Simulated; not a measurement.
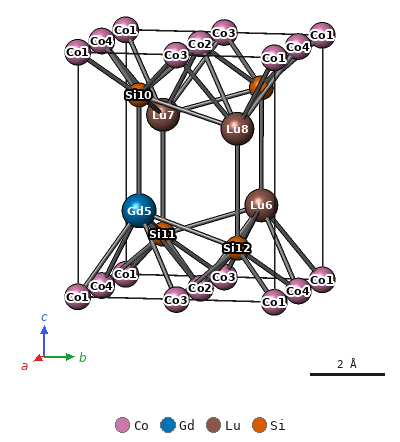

The structure as given in the input (ball-and-stick view of the cell of the calculation, seen slightly off an axis; atoms are numbered from 1 in the order of the input). An atom can appear more than once, as a periodic image.

## Single-point calculation, with input and output: GdLu3Co4Si4 (part 1 of 2)

GdLu3Co4Si4 (12 atoms in the cell), computed with DFT, PBE, plane waves, PAW, spin-polarised.

The structure derives from a Materials Project entry. Figures and captions count atoms from 1; the log counts them from 0 in places.

The input:
```yaml
crystal:
  lattice:
    - [3.8838125355, -3.8837845219, -0.0001212854]
    - [3.8837515853, 3.8837235717, -1.20394e-05]
    - [-0.0001145056, 9.38257e-05, 6.6819553156]
  atoms:
    - { symbol: Co, position: [0.0004371601, -0.0019215783, -0.0007787319], spin: -0.16 }
    - { symbol: Co, position: [0.4985261244, 0.499973862, -0.0007767699], spin: -0.16 }
    - { symbol: Co, position: [0.0004325371, 0.4999529074, -0.0007779093], spin: -0.16 }
    - { symbol: Co, position: [0.4985277752, -0.0019346359, -0.0007811182], spin: -0.16 }
    - { symbol: Gd, position: [0.7494935474, 0.2490214948, 0.3340282322], spin: 7.0 }
    - { symbol: Lu, position: [0.2495064361, 0.7490180909, 0.3210128832] }
    - { symbol: Lu, position: [0.2494664257, 0.249014906, 0.6800157184] }
    - { symbol: Lu, position: [0.7494484424, 0.7490158696, 0.6800301283] }
    - { symbol: Si, position: [0.249451133, 0.7490166307, 0.801900848] }
    - { symbol: Si, position: [0.749466263, 0.249016378, 0.8077316368] }
    - { symbol: Si, position: [0.2494949377, 0.2490163759, 0.1917987578] }
    - { symbol: Si, position: [0.7495078681, 0.7490225365, 0.1917848225] }
basis:
  ecutwfc: 420
kpoints:
  mp_grid: { grid: [3, 3, 3] }
hamiltonian:
  xc: pbe
scf:
  occupations: { method: gaussian, width: 0.05 }
  lower_state_search: standard
  eigensolver: { kind: davidson }
output:
  forces: true
  eigenvalues: true
  stress: true
magnetization:
  spin_polarized: true
```

Launched with:
```bash
dft run input.yaml --threads 8 --pin off --max-ram 14336MiB --backend cpu --events-out ev --progress --plain --runs-dir out
```

What the program printed:
```
Warning: 1 symmetry operations that the atoms keep within the bar at which the run's group was sought (crystal.symmetry.tolerance 1.0e-5, or twice it) were not taken beside the 1 unitary ones that the detection took (of a slab, those that keep its plane). If the more symmetric cell is meant, write the vectors of crystal.lattice to more decimals, or, with the positions in fractional coordinates, give it by lengths and angles (which lays the cell in the standard orientation, to which the deck's other Cartesian keys then refer), with the lengths that are meant to be equal typed equal, the angles likewise, and each angle that the symmetry fixes typed at its exact value (of a frozen-density pass: in the run whose state it reads). The detection then takes those 1 too, where the atoms keep them as a group. The lattice (crystal.lattice as typed, or as saved on a frozen-density pass laid at its state's geometry) misses each of them by more than the tolerance, the farthest off changing a squared length by the fraction 1.7e-5. The run does not impose them: its cell is that one, or, where this deck is also told that its lattice was moved onto its group, that cell laid onto the operations that were taken. If the cell is strained on purpose, what lies past the tolerance is rightly left out.
Engine: dft, x86_64-unknown-linux-gnu
Pseudopotentials: kind: paw
Pseudopotential: Co, paw, valence charge 17, recommended cutoff 420 eV (normal), Co.paw
Pseudopotential: Gd, paw, valence charge 18, recommended cutoff 420 eV (normal), Gd.paw
Pseudopotential: Lu, paw, valence charge 25, recommended cutoff 420 eV (normal), Lu.paw
Pseudopotential: Si, paw, valence charge 4, recommended cutoff 420 eV (normal), Si.paw
Functional definition: PBE
  parameter kappa = 0.804
  parameter beta = 0.06672455060314922
  exchange = pbe_x(kappa = kappa, mu = beta*pi^2/3)
  correlation = pbe_c(beta = beta)
Crystal: 12 atoms, lattice volume = 201.577 Å³
Basis set: ecut = 420 eV, 3923 PW (Γ), exchange–correlation on 80×80×90 points (8 copies of the dense FFT grid, shifted against one another)
Bands: 111, of which v1, the nominal top of the filled ones, is band 89 counted from 1 (88 counted from 0)
Symmetry: 1 space group operations
Space group: P1 (ITA 1), of the structure as read, at distance tolerance 5.9e-5 Å
Magnetic group: BNS 1.1 (UNI 1), of the structure as read, at distance tolerance 5.9e-5 Å
k-points: 14 of 27 (time reversal used)
Non-local potential: Co, projectors of the file, l = 0: 3, l = 1: 2, l = 2: 3, l = 3: 1
Non-local potential: Gd, projectors of the file, l = 0: 3, l = 1: 2, l = 2: 2, l = 3: 3
Non-local potential: Lu, projectors of the file, l = 0: 3, l = 1: 2, l = 2: 2, l = 3: 3
Non-local potential: Si, projectors of the file, l = 0: 2, l = 1: 2, l = 2: 2
PAW form: soft (Blöchl's): semilocal exchange-correlation on the pseudo side does not see the compensation charge
PAW one-centre angular grid: Co, 590 points (default); XC on 64 Gauss nodes
PAW one-centre angular grid: Gd, 590 points (default); XC on 64 Gauss nodes
PAW one-centre angular grid: Lu, 590 points (default); XC on 64 Gauss nodes
PAW one-centre angular grid: Si, 110 points (default); XC on 64 Gauss nodes
Initial density: superposition of atomic densities (chi_scale 0.1, normalization cell, long waves kept (reshape's long-wave potential 0.06 eV rms))
Starting moments: Σ|m| = 7.64 μB on 5 of 12 sites
Initial wavefunctions: pseudopotential atomic-orbital guess
Functional: x = pbe(κ = 0.804, μ = 0.2195149727645171), c = pbe(β = 0.06672455060314922)
iter 1 solved again at ethr=3.34e-2 eV; its pass at ethr=1.00e-1 eV (dr2=5.90e1 eV) is discarded
SCF iter   1: F=—  HF=-76594.170344 eV  |F-HF|=—  |Δ(HF+E_count)|=         —  Δρ=1.04e-1 (↑8.91e-2 ↓1.04e-1)  dr2=5.70e1  dr2_m=1.71e-1  M=6.870 μB ∫|m|=7.330 μB  β_m=0.30  ethr=3.34e-2  ⟨swp⟩=2.0  Hψ=14657  notcnv=0
Mixer restart at iter 1: flushing history
preconditioner: auto → Kerker (q_TF=auto, 2.670 Å⁻¹)  [metal: Δε(μ)=0.013 eV  Ē_g=9.825 eV  σ=0.050 eV  W_gap=0.15  n_scr=64 (ndim 8)  ℏωp=30.6 eV  f_vac=0.000  D(μ)=11.66/eV (n_scr^D=114)]
spin=Collinear: Kerker preconditioning applied to the charge; magnetization (m = ρ↑ − ρ↓) channel mixes plain (no charge-response kernel on spin).
iter 2 solved again at ethr=8.35e-4 eV; its pass at ethr=3.22e-2 eV (dr2=1.48e0 eV) is discarded
SCF iter   2: F=—  HF=-76579.328575 eV  |F-HF|=—  |Δ(HF+E_count)|=    1.48e1  Δρ=1.87e-2 (↑1.83e-2 ↓1.87e-2)  dr2=1.47e0  dr2_m=1.53e-1  M=7.041 μB ∫|m|=7.301 μB  β_m=0.30  ethr=8.35e-4  ⟨swp⟩=8.5  Hψ=15706  notcnv=0  defer=35
preconditioner: auto → Resta (q_TF=auto, 2.670 Å⁻¹)  ε∞=11.0  [insulator: Δε(μ)=0.054 eV  Ē_g=9.680 eV  σ=0.050 eV  W_gap=0.51  n_scr=64 (ndim 8)  ℏωp=30.6 eV  f_vac=0.000  D(μ)=8.38/eV (n_scr^D=80)  ε∞_Penn≈11.0]
spin=Collinear: Resta preconditioning applied to the charge; magnetization (m = ρ↑ − ρ↓) channel mixes plain (no charge-response kernel on spin).
SCF iter   3: F=—  HF=-76581.038275 eV  |F-HF|=—  |Δ(HF+E_count)|=    1.71e0  Δρ=1.63e-2 (↑1.63e-2 ↓1.45e-2)  dr2=1.15e0  dr2_m=6.87e-2  M=6.919 μB ∫|m|=7.364 μB  β_m=0.61  ethr=8.28e-4  ⟨swp⟩=3.5  Hψ=6813  notcnv=0  defer=5
SCF iter   4: F=—  HF=-76585.238547 eV  |F-HF|=—  |Δ(HF+E_count)|=    4.20e0  Δρ=2.15e-2 (↑2.15e-2 ↓1.86e-2)  dr2=3.67e0  dr2_m=3.11e-2  M=6.975 μB ∫|m|=7.417 μB  β_m=0.80  ethr=6.50e-4  ⟨swp⟩=5.4  Hψ=8354  notcnv=0  defer=5
SCF iter   5: F=—  HF=-76586.389308 eV  |F-HF|=—  |Δ(HF+E_count)|=    1.15e0  Δρ=5.70e-3 (↑5.05e-3 ↓5.70e-3)  dr2=1.99e-1  dr2_m=2.06e-3  M=7.238 μB ∫|m|=7.532 μB  β_m=0.65  ethr=6.50e-4  ⟨swp⟩=6.2  Hψ=10236  notcnv=0  defer=2
SCF iter   6: F=—  HF=-76586.236084 eV  |F-HF|=—  |Δ(HF+E_count)|=   1.53e-1  Δρ=4.58e-3 (↑3.79e-3 ↓4.58e-3)  dr2=6.50e-2  dr2_m=2.02e-3  M=7.250 μB ∫|m|=7.570 μB  β_m=0.63  ethr=1.12e-4  ⟨swp⟩=5.2  Hψ=9928  notcnv=0  defer=2
SCF iter   7: F=—  HF=-76586.220289 eV  |F-HF|=—  |Δ(HF+E_count)|=   1.58e-2  Δρ=3.61e-3 (↑3.61e-3 ↓3.39e-3)  dr2=6.15e-2  dr2_m=7.51e-4  M=7.262 μB ∫|m|=7.622 μB  β_m=0.74  ethr=3.67e-5  ⟨swp⟩=4.0  Hψ=8408  notcnv=0
SCF iter   8: F=—  HF=-76586.224207 eV  |F-HF|=—  |Δ(HF+E_count)|=   3.92e-3  Δρ=2.16e-3 (↑2.16e-3 ↓1.92e-3)  dr2=2.86e-2  dr2_m=1.03e-4  M=7.274 μB ∫|m|=7.663 μB  β_m=0.66  ethr=3.48e-5  ⟨swp⟩=3.0  Hψ=6411  notcnv=0
SCF iter   9: F=—  HF=-76586.227053 eV  |F-HF|=—  |Δ(HF+E_count)|=   2.85e-3  Δρ=2.79e-4 (↑2.79e-4 ↓2.13e-4)  dr2=5.90e-4  dr2_m=4.70e-5  M=7.281 μB ∫|m|=7.676 μB  β_m=0.83  ethr=1.61e-5  ⟨swp⟩=3.9  Hψ=7073  notcnv=0
SCF iter  10: F=—  HF=-76586.227412 eV  |F-HF|=—  |Δ(HF+E_count)|=   3.60e-4  Δρ=5.67e-4 (↑5.67e-4 ↓4.82e-4)  dr2=1.62e-3  dr2_m=1.69e-5  M=7.288 μB ∫|m|=7.691 μB  β_m=0.83  ethr=3.34e-7  ⟨swp⟩=4.9  Hψ=8036  notcnv=0
SCF iter  11: F=—  HF=-76586.227475 eV  |F-HF|=—  |Δ(HF+E_count)|=   6.30e-5  Δρ=5.49e-4 (↑5.49e-4 ↓4.38e-4)  dr2=1.42e-3  dr2_m=1.22e-5  M=7.291 μB ∫|m|=7.698 μB  β_m=0.61  ethr=3.34e-7  ⟨swp⟩=4.8  Hψ=7329  notcnv=0
SCF iter  12: F=—  HF=-76586.227486 eV  |F-HF|=—  |Δ(HF+E_count)|=   1.10e-5  Δρ=4.66e-5 (↑3.87e-5 ↓4.66e-5)  dr2=3.38e-6  dr2_m=2.72e-6  M=7.293 μB ∫|m|=7.703 μB  β_m=0.80  ethr=3.34e-7  ⟨swp⟩=4.7  Hψ=6842  notcnv=0
SCF iter  13: F=—  HF=-76586.227522 eV  |F-HF|=—  |Δ(HF+E_count)|=   3.62e-5  Δρ=6.04e-5 (↑4.31e-5 ↓6.04e-5)  dr2=1.86e-5  dr2_m=3.48e-7  M=7.294 μB ∫|m|=7.709 μB  β_m=0.80  ethr=1.91e-9  ⟨swp⟩=5.2  Hψ=10772  notcnv=0
SCF iter  14: F=—  HF=-76586.227524 eV  |F-HF|=—  |Δ(HF+E_count)|=   1.72e-6  Δρ=3.04e-5 (↑1.92e-5 ↓3.04e-5)  dr2=3.69e-6  dr2_m=3.64e-7  M=7.294 μB ∫|m|=7.709 μB  β_m=0.61  ethr=1.91e-9  ⟨swp⟩=4.7  Hψ=9063  notcnv=0
SCF iter  15: F=—  HF=-76586.227523 eV  |F-HF|=—  |Δ(HF+E_count)|=   9.02e-7  Δρ=1.87e-5 (↑8.33e-6 ↓1.87e-5)  dr2=7.85e-7  dr2_m=1.32e-7  M=7.295 μB ∫|m|=7.711 μB  β_m=0.53  ethr=1.91e-9  ⟨swp⟩=4.0  Hψ=7957  notcnv=0
SCF iter  16: F=—  HF=-76586.227523 eV  |F-HF|=—  |Δ(HF+E_count)|=   3.70e-7  Δρ=5.96e-6 (↑5.96e-6 ↓4.22e-6)  dr2=8.93e-8  dr2_m=2.97e-8  M=7.295 μB ∫|m|=7.712 μB  β_m=0.65  ethr=4.44e-10  ⟨swp⟩=4.1  Hψ=8382  notcnv=0
SCF iter  17: F=—  HF=-76586.227523 eV  |F-HF|=—  |Δ(HF+E_count)|=   1.29e-7  Δρ=4.81e-6 (↑4.81e-6 ↓2.65e-6)  dr2=9.73e-8  dr2_m=5.26e-9  M=7.295 μB ∫|m|=7.712 μB  β_m=0.66  ethr=5.05e-11  ⟨swp⟩=4.0  Hψ=7682  notcnv=0
SCF iter  18: F=—  HF=-76586.227523 eV  |F-HF|=—  |Δ(HF+E_count)|=   1.18e-8  Δρ=3.19e-6 (↑2.95e-6 ↓3.19e-6)  dr2=5.02e-8  dr2_m=6.26e-10  M=7.295 μB ∫|m|=7.712 μB  β_m=0.52  ethr=5.05e-11  ⟨swp⟩=4.9  Hψ=7190  notcnv=0
SCF iter  19: F=—  HF=-76586.227523 eV  |F-HF|=—  |Δ(HF+E_count)|=   5.82e-9  Δρ=3.69e-6 (↑3.59e-6 ↓3.69e-6)  dr2=1.11e-7  dr2_m=1.95e-10  M=7.295 μB ∫|m|=7.712 μB  β_m=0.54  ethr=2.84e-11  ⟨swp⟩=3.9  Hψ=6257  notcnv=0
SCF iter  20: F=-76586.227523 eV  HF=-76586.227523 eV  |F-HF|=6.72e-9  |Δ(HF+E_count)|=   6.49e-9  Δρ=9.34e-7 (↑8.38e-7 ↓9.34e-7)  dr2=7.24e-9  dr2_m=7.55e-11  M=7.295 μB ∫|m|=7.712 μB  ethr=2.84e-11  ⟨swp⟩=2.2  Hψ=5617  notcnv=0
SCF 1 converged in 20 iterations: F = -76586.227523 eV  dr2 = 7.24e-9
  Residual-converged pass: ⟨swp⟩=3.0  Hψ=6935  notcnv=0  max |occ|·‖R‖ = 4.0e-6 eV (tolerance 6.7e-6 eV)  dr2=6.12e-9  dr2_m=7.26e-11  dr2_onsite=1.29e-9  max |Δocc| = 3.2e-10
  greatest PAW one-centre occupation: 1.000 electrons in one spin orbital (limit 2), on the Co atom at site 1 (counted from 0), in its partial waves of l = 0
```

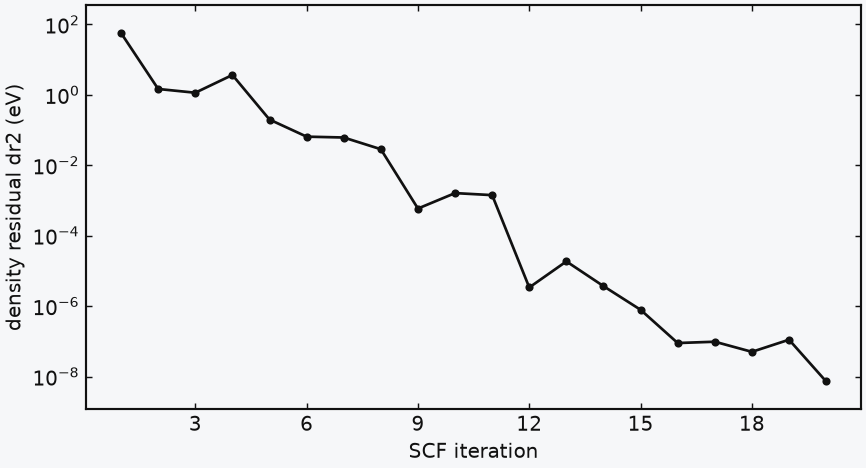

Convergence of the self-consistent field: density residual dr2 against the SCF iteration. The residual falls unevenly and jumps up by a factor of two or more 4 times on the way down.

```
the search or the solves at the SCF's close seem to have found levels that the self-consistency loop had missed (the run counts 1). By its estimate they hold under 1e-12 electrons; where the run keeps them, the occupations were computed again with them
SCF converged after 20 iterations
Magnetization: 7.2952 μB (92.1476 up, 84.8524 down)
Absolute magnetization: 7.7270 μB (∫|ρ↑−ρ↓|, with the PAW one-centre terms)
Spin contamination: 0.1228 ħ² per cell (⟨S²⟩ above its minimum at these occupations)
```

The run behind this (12 atoms in its input) took 19 s (wall time) on 8 threads of Intel Xeon 6975P-C (Granite Rapids), with a peak memory of 1.5 GiB. The host was shared, so the time is rough. The program was a development build.
